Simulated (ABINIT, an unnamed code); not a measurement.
# Converging GW for SiC (P6_3mc) in ABINIT

Wanted: a converged G0W0 gap of SiC (P6_3mc), or an estimate of the limit.

Calculated with ABINIT 10.8.3; PBE and many-body steps on it, plane waves.

## (1) Set-up

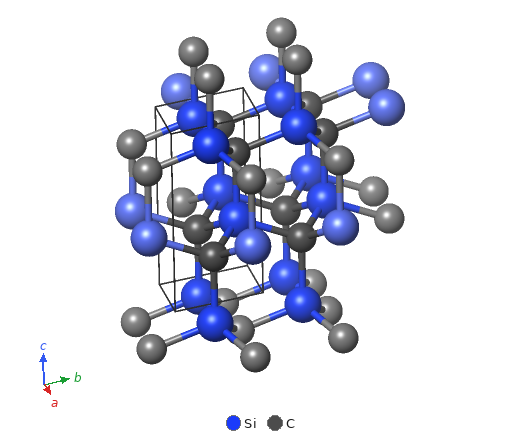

Start, viewed slightly off an axis; silicon blue, carbon dark grey. 2×2×1 cells are drawn. Some periodic images of atoms are drawn too.

The cell and positions are those that the Materials Project relaxed with its own functionals (PBE, PBE+U or r2SCAN), kept fixed.

## (2) Empty states on the mesh, 6×6×4 mesh, 552 bands

This step: ABINIT 10.8.3; DFT, PBE, plane waves, norm-conserving pseudopotentials.

The sums over transitions need many empty states on a uniform mesh; this step solves for them.

Input file run.abi:

```
acell 3*1.0 Angstrom
rprim 
  3.073513928196 0.000000000001 0.000000000000
  -1.536756964099 2.661741140703 0.000000000000
  0.000000000000 0.000000000000 5.045247710000
ntypat 2
znucl 14 6
natom 4
typat 1 1 2 2
xred 
  0.333333333333 0.666666666667 0.499602400000
  0.666666666667 0.333333333333 0.999602400000
  0.333333333333 0.666666666667 0.875397600000
  0.666666666667 0.333333333333 0.375397600000
pp_dirpath "pseudos"
pseudos "Si.upf, C.upf"
ecut 37
ngkpt 6 6 4
nshiftk 1
shiftk 0 0 0
kptopt 1
chksymbreak 0
irdden 1
istwfk *1
nband 552
prtvol 0
optdriver 6
gwr_task "HDIAGO"
paral_kgb 0
occopt 1
indata_prefix "in"
outdata_prefix "out"
tmpdata_prefix "tmp"
```

Command:

```sh
OMP_NUM_THREADS=1 mpirun -n 8 abinit run.abi > log
```

The program printed:

```text
.Version 10.8.3 of ABINIT. v10.8.2 released Aug 2026.

 Symmetries : space group P6_3 m c (#186); Bravais hP (primitive hexag.)
[... echo of the input left out ...]
== DATASET  1 ==================================================================
-   mpi_nproc: 8, omp_nthreads: 1 (-1 if OMP is not activated)

--- !DatasetInfo
iteration_state: {dtset: 1, }
dimensions: {natom: 4, nkpt: 21, mband: 552, nsppol: 1, nspinor: 1, nspden: 1, mpw: 3015, }
cutoff_energies: {ecut:  37.0, pawecutdg:  -1.0, }
[...]
Indirect band gap semiconductor
 Fundamental gap:     2.275 (eV)
   VBM:     7.012 (eV) at k: [ 0.0000E+00,  0.0000E+00,  0.0000E+00]
   CBM:     9.287 (eV) at k: [ 3.3333E-01,  3.3333E-01,  0.0000E+00]
 Direct gap:         3.985 (eV) at k: [ 5.0000E-01,  0.0000E+00,  0.0000E+00]

== END DATASET(S) ==============================================================
================================================================================

 -outvars: echo values of variables after computation  --------
           etotal      0.0000000000E+00
            nband         552
             nkpt          21
          spgroup         186
 [... the other variables as echoed above ...]

 Calculation completed.
```

Elapsed: 70 s, on 8 MPI ranks of Arm Neoverse V1, shared host; peak memory 4.5 GiB.

Numbers from this step:

- gap: 2.275 eV
- k of the valence top: 0, 0, 0
- k of the conduction bottom: 0.3333, 0.3333, 0
- least direct gap: 3.985 eV
- k points computed: 21
- lowest point of the top converged band, above the valence top: 296.0338 eV

On this mesh the gap is 2.275 eV.

The density comes from a self-consistent run that is not shown.

## (3) Screening, 6×6×4 mesh, 75 bands, screening to 133.3 eV

The RPA dielectric matrix is built and inverted for each q.

This step: RPA screening on PBE, plane waves, norm-conserving pseudopotentials.

run.abi: that of step 2 with these lines changed.

```diff
@@ -22,10 +22,11 @@
 chksymbreak 0
-irdden 1
 istwfk *1
-nband 552
-prtvol 0
-optdriver 6
-gwr_task "HDIAGO"
-paral_kgb 0
 occopt 1
+irdwfk 1
+optdriver 3
+nband 75
+ecuteps 4.9
+inclvkb 2
+awtr 1
+symchi 1
 indata_prefix "in"
```

The program printed:

```text
.Version 10.8.3 of ABINIT. v10.8.2 released Aug 2026.

 Symmetries : space group P6_3 m c (#186); Bravais hP (primitive hexag.)
[... echo of the input left out ...]
== DATASET  1 ==================================================================
-   mpi_nproc: 8, omp_nthreads: 1 (-1 if OMP is not activated)

--- !DatasetInfo
iteration_state: {dtset: 1, }
dimensions: {natom: 4, nkpt: 21, mband: 75, nsppol: 1, nspinor: 1, nspden: 1, mpw: 3015, }
cutoff_energies: {ecut:  37.0, pawecutdg:  -1.0, }
electrons: {nelect:   1.60000000E+01, charge:   0.00000000E+00, occopt:   1.00000000E+00, tsmear:   1.00000000E-02, }

 SCREENING: Calculation of the susceptibility and dielectric matrices

 Based on a program developped by R.W. Godby, V. Olevano, G. Onida, and L. Reining.
 Incorporated in ABINIT by V. Olevano, G.-M. Rignanese, and M. Torrent.
.Using double precision arithmetic ; gwpc =  8

[... cell and pseudopotentials left out ...]
--------------------------------------------------------------------------------

 ==== K-mesh for the wavefunctions ====
 Number of points in the irreducible wedge :    21
[... list of points left out ...]
 Together with 12 symmetry operations and time-reversal symmetry
 yields   144 points in the full Brillouin Zone.

 ==== Q-mesh for the screening function ====
 Number of points in the irreducible wedge :    21
[... list of points left out ...]
 Together with 12 symmetry operations and time-reversal symmetry
 yields   144 points in the full Brillouin Zone.

 setmesh: FFT mesh size selected  =    20x   20x   36
          total number of points  =        14400

 vcoul_init : cutoff-mode = AUXILIARY_FUNCTION
 q-points for optical limit:   1
     1)      0.000010    0.000020    0.000030

- screening: taking advantage of time-reversal symmetry
- Maximum band index for partially occupied states nbvw = 8
- Remaining bands to be divided among processors   nbcw = 67
- Number of bands treated by each node ~8

 Number of electrons calculated from density =   16.0000; Expected =   16.0000
 average of density, n =  0.057443
 r_s =    1.6078
 omega_plasma =   23.1193 [eV]

 calculating chi0 at frequencies [eV] :
  1    0.000000E+00    0.000000E+00
  2    0.000000E+00    2.311935E+01

--------------------------------------------------------------------------------
  q-point number  1        q = ( 0.000000, 0.000000, 0.000000) [r.l.u.]
--------------------------------------------------------------------------------
[... chi0 elements left out ...]
 For q-point:  0.000010 0.000020 0.000030
  dielectric constant =   6.8605
  dielectric constant without local fields =   7.5065

  Average fulfillment of the sum rule on Im[epsilon] for q-point    1 :     77.62  [%]
[... wings left out ...]
  q-point number  2        q = ( 0.166667, 0.000000, 0.000000) [r.l.u.]
--------------------------------------------------------------------------------
[... chi0 elements left out ...]
  Average fulfillment of the sum rule on Im[epsilon] for q-point    2 :     88.17  [%]

 [... 19 further q-points ...]
```

Run time: 31 s. Hardware: 8 MPI ranks; peak memory 1.4 GiB.

This step gave:

```
ε∞ with local fields, on this mesh, along the program's q direction : 6.861
the same without local fields                                       : 7.506
plasma frequency                                                    : 23.12 eV
plane waves in the screening matrix                                 : 135
```

Local fields lower ε∞ by 9 %.

## (4) 75 bands, 133.3 eV

The self-energy is evaluated for the states that the input lists, and the levels follow from it, in one-shot runs by the linearised quasiparticle equation.

This step: G0W0 on PBE, plane waves, norm-conserving pseudopotentials.

run.abi: that of step 3 with these lines changed.

```diff
@@ -25,8 +25,19 @@
 irdwfk 1
-optdriver 3
+optdriver 4
 nband 75
+gwcalctyp 0
+ecutsigx 37
+symsigma 1
+nkptgw 3
+kptgw 
+  0.0000000000 0.0000000000 0.0000000000
+  0.3333333333 0.3333333333 0.0000000000
+  0.5000000000 0.0000000000 0.0000000000
+bdgw 
+  7 10
+  6 10
+  7 10
 ecuteps 4.9
-inclvkb 2
-awtr 1
-symchi 1
+irdscr 1
+ppmodel 1
 indata_prefix "in"
```

The program printed:

```text
.Version 10.8.3 of ABINIT. v10.8.2 released Aug 2026.

 Symmetries : space group P6_3 m c (#186); Bravais hP (primitive hexag.)
[... echo of the input left out ...]
== DATASET  1 ==================================================================
-   mpi_nproc: 8, omp_nthreads: 1 (-1 if OMP is not activated)

--- !DatasetInfo
iteration_state: {dtset: 1, }
dimensions: {natom: 4, nkpt: 21, mband: 75, nsppol: 1, nspinor: 1, nspden: 1, mpw: 3015, }
cutoff_energies: {ecut:  37.0, pawecutdg:  -1.0, }
electrons: {nelect:   1.60000000E+01, charge:   0.00000000E+00, occopt:   1.00000000E+00, tsmear:   1.00000000E-02, }

 SIGMA: Calculation of the GW corrections

 Based on a program developped by R.W. Godby, V. Olevano, G. Onida, and L. Reining.
 Incorporated in ABINIT by V. Olevano, G.-M. Rignanese, and M. Torrent.
.Using double precision arithmetic ; gwpc =  8

[... cell and pseudopotentials left out ...]
--------------------------------------------------------------------------------

 ==== K-mesh for the wavefunctions ====
 Number of points in the irreducible wedge :    21
[... list of points left out ...]
 Together with 12 symmetry operations and time-reversal symmetry
 yields   144 points in the full Brillouin Zone.

 ==== Q-mesh for screening function ====
 Number of points in the irreducible wedge :    21
[... list of points left out ...]
 Together with 12 symmetry operations and time-reversal symmetry
 yields   144 points in the full Brillouin Zone.

 vcoul_init : cutoff-mode = AUXILIARY_FUNCTION
 q-points for optical limit:   1
     1)      0.000010    0.000020    0.000030
 setmesh: FFT mesh size selected  =    27x   27x   54
          total number of points  =        39366

 Number of electrons calculated from density =   16.0000; Expected =   16.0000
 average of density, n =  0.057443
 r_s =    1.6078
 omega_plasma =   23.1193 [eV]

 === KS Band Gaps ===
  >>>> For spin  1
   Minimum direct gap =   3.9851 [eV], located at k-point      :   0.5000  0.0000  0.0000
   Fundamental gap    =   2.2753 [eV], Top of valence bands at :   0.0000  0.0000  0.0000
                                       Bottom of conduction at :   0.3333  0.3333  0.0000
 SIGMA fundamental parameters:
 PLASMON POLE MODEL  1
 number of plane-waves for SigmaX                 2973
 number of plane-waves for SigmaC and W            135
 number of plane-waves for wavefunctions          2973
 number of bands                                    75
 number of independent spin polarizations            1
 number of spinorial components                      1
 number of k-points in IBZ                          21
 number of q-points in IBZ                          21
 number of symmetry operations                      12
 number of k-points in BZ                          144
 number of q-points in BZ                          144
 number of frequencies for dSigma/dE                 9
 frequency step for dSigma/dE [eV]                0.25
 number of omega for Sigma on real axis              0
 max omega for Sigma on real axis  [eV]           0.00
 zcut for avoiding poles [eV]                     0.10

 EPSILON^-1 parameters (SCR file):
 dimension of the eps^-1 matrix on file            135
 dimension of the eps^-1 matrix used               135
 number of plane-waves for wavefunctions          2973
 number of bands                                    75
 number of q-points in IBZ                          21
 number of frequencies                               2
 number of real frequencies                          1
 number of imag frequencies                          1

 matrix elements of self-energy operator (all in [eV])

 Perturbative Calculation

--- !SelfEnergy_ee
iteration_state: {dtset: 1, }
kpoint     : [   0.000,    0.000,    0.000, ]
spin       : 1
KS_gap     :    4.820
QP_gap     :    5.634
Delta_QP_KS:    0.814
data: !SigmaeeData |
     Band     E0 <VxcDFT>   SigX SigC(E0)      Z dSigC/dE  Sig(E)    E-E0       E
        7   7.012 -15.027 -17.600   2.319   0.795  -0.257 -15.229  -0.202   6.810
        8   7.012 -15.027 -17.600   2.319   0.795  -0.257 -15.229  -0.202   6.810
        9  11.832 -12.163  -6.994  -4.413   0.809  -0.237 -11.551   0.612  12.444
       10  13.231 -12.779  -7.194  -4.810   0.796  -0.256 -12.162   0.617  13.848

--- !SelfEnergy_ee
iteration_state: {dtset: 1, }
kpoint     : [   0.333,    0.333,    0.000, ]
spin       : 1
KS_gap     :    6.117
QP_gap     :    7.110
Delta_QP_KS:    0.993
data: !SigmaeeData |
     Band     E0 <VxcDFT>   SigX SigC(E0)      Z dSigC/dE  Sig(E)    E-E0       E
        6   2.959 -13.062 -17.039   3.151   0.783  -0.278 -13.708  -0.647   2.312
        7   2.959 -13.062 -17.039   3.151   0.783  -0.278 -13.708  -0.647   2.312
[...]
--- !SelfEnergy_ee
iteration_state: {dtset: 1, }
kpoint     : [   0.500,    0.000,    0.000, ]
spin       : 1
KS_gap     :    3.985
QP_gap     :    4.791
Delta_QP_KS:    0.806
data: !SigmaeeData |
     Band     E0 <VxcDFT>   SigX SigC(E0)      Z dSigC/dE  Sig(E)    E-E0       E
[...]
8   5.813 -14.520 -17.600   2.598   0.792  -0.262 -14.902  -0.382   5.431
        9   9.798 -10.579  -6.048  -4.015   0.822  -0.216 -10.155   0.424  10.222
       10  11.240 -11.760  -6.959  -4.043   0.811  -0.233 -11.145   0.615  11.854

== END DATASET(S) ==============================================================
================================================================================

 -outvars: echo values of variables after computation  --------
           etotal      0.0000000000E+00
            nband          75
             nkpt          21
          spgroup         186
 [... the other variables as echoed above ...]

 Calculation completed.
```

Run time: 6.7 s. Hardware: 8 MPI ranks; peak memory 1.2 GiB; 52 s of CPU time.

Numbers from this step:

```
G0W0 gap on the points computed              : 2.821 eV
starting gap on the mesh                     : 2.275 eV
k of the valence top                         : 0, 0, 0
k of the conduction bottom                   : 0.3333, 0.3333, 0
Z at the valence top                         : 0.795
Z at the conduction bottom                   : 0.826
least direct G0W0 gap on the computed points : 4.791 eV
```

The gap on the mesh goes from 2.28 eV to 2.82 eV, a correction of +0.55 eV.

## (5) Screening, 6×6×4 mesh, 226 bands, screening to 247.6 eV

This step: RPA screening on PBE, plane waves, norm-conserving pseudopotentials.

run.abi: that of step 4 with these lines changed.

```diff
@@ -25,19 +25,8 @@
 irdwfk 1
-optdriver 4
-nband 75
-gwcalctyp 0
-ecutsigx 37
-symsigma 1
-nkptgw 3
-kptgw 
-  0.0000000000 0.0000000000 0.0000000000
-  0.3333333333 0.3333333333 0.0000000000
-  0.5000000000 0.0000000000 0.0000000000
-bdgw 
-  7 10
-  6 10
-  7 10
-ecuteps 4.9
-irdscr 1
-ppmodel 1
+optdriver 3
+nband 226
+ecuteps 9.1
+inclvkb 2
+awtr 1
+symchi 1
 indata_prefix "in"
```

The program printed:

```text
.Version 10.8.3 of ABINIT. v10.8.2 released Aug 2026.

 Symmetries : space group P6_3 m c (#186); Bravais hP (primitive hexag.)
[... echo of the input left out ...]
== DATASET  1 ==================================================================
-   mpi_nproc: 8, omp_nthreads: 1 (-1 if OMP is not activated)

--- !DatasetInfo
iteration_state: {dtset: 1, }
dimensions: {natom: 4, nkpt: 21, mband: 226, nsppol: 1, nspinor: 1, nspden: 1, mpw: 3015, }
cutoff_energies: {ecut:  37.0, pawecutdg:  -1.0, }
electrons: {nelect:   1.60000000E+01, charge:   0.00000000E+00, occopt:   1.00000000E+00, tsmear:   1.00000000E-02, }

 SCREENING: Calculation of the susceptibility and dielectric matrices

 Based on a program developped by R.W. Godby, V. Olevano, G. Onida, and L. Reining.
 Incorporated in ABINIT by V. Olevano, G.-M. Rignanese, and M. Torrent.
.Using double precision arithmetic ; gwpc =  8

[... cell and pseudopotentials left out ...]
--------------------------------------------------------------------------------

 ==== K-mesh for the wavefunctions ====
 Number of points in the irreducible wedge :    21
[... list of points left out ...]
 Together with 12 symmetry operations and time-reversal symmetry
 yields   144 points in the full Brillouin Zone.

 ==== Q-mesh for the screening function ====
 Number of points in the irreducible wedge :    21
[... list of points left out ...]
 Together with 12 symmetry operations and time-reversal symmetry
 yields   144 points in the full Brillouin Zone.

 setmesh: FFT mesh size selected  =    24x   24x   40
          total number of points  =        23040

 vcoul_init : cutoff-mode = AUXILIARY_FUNCTION
 q-points for optical limit:   1
     1)      0.000010    0.000020    0.000030

- screening: taking advantage of time-reversal symmetry
- Maximum band index for partially occupied states nbvw = 8
- Remaining bands to be divided among processors   nbcw = 218
- Number of bands treated by each node ~27

 Number of electrons calculated from density =   16.0000; Expected =   16.0000
 average of density, n =  0.057443
 r_s =    1.6078
 omega_plasma =   23.1193 [eV]

 calculating chi0 at frequencies [eV] :
  1    0.000000E+00    0.000000E+00
  2    0.000000E+00    2.311935E+01

--------------------------------------------------------------------------------
  q-point number  1        q = ( 0.000000, 0.000000, 0.000000) [r.l.u.]
--------------------------------------------------------------------------------
[... chi0 elements left out ...]
 For q-point:  0.000010 0.000020 0.000030
  dielectric constant =   6.8555
  dielectric constant without local fields =   7.5087

  Average fulfillment of the sum rule on Im[epsilon] for q-point    1 :     93.88  [%]
[... wings left out ...]
  q-point number  2        q = ( 0.166667, 0.000000, 0.000000) [r.l.u.]
--------------------------------------------------------------------------------
[... chi0 elements left out ...]
  Average fulfillment of the sum rule on Im[epsilon] for q-point    2 :     96.15  [%]

 [... 19 further q-points ...]
```

Wall time 4.5 min (8 MPI ranks); peak memory 3.2 GiB; 36 min of CPU time.

This step gave:

| Quantity | Value |
| --- | --- |
| ε∞ with local fields, on this mesh, along the program's q direction | 6.856 |
| the same without local fields | 7.509 |
| plasma frequency | 23.12 eV |
| plane waves in the screening matrix | 373 |

(Continued in part 2 of 2.)

[Paths, hosts, dates, memory and timing lines, banners, echoed tables and standing remarks are left out of the program output.]

[Logs are printed without paths, hosts, clocks, repeated set-up lines and the standing remarks that a program may print on its own settings, such as how far it seeks lower states.]

[Runs of the session that timed out or met a known fault of the program may be left out.]

[Hosts, paths, dates, database ids (printed as entryN), source tags and the programs' standing remarks are cut or masked in the printed files.]

[G0W0 gaps are taken among the corrected bands and points alone; a level outside them can change the order at an edge.]

[Where the unnamed code stands beside ABINIT at settings called matched, ABINIT's density can come from a denser mesh and the files from another edition; pairs whose starting gaps differed by over 0.03 eV were left out, so agreement reads better than it is.]
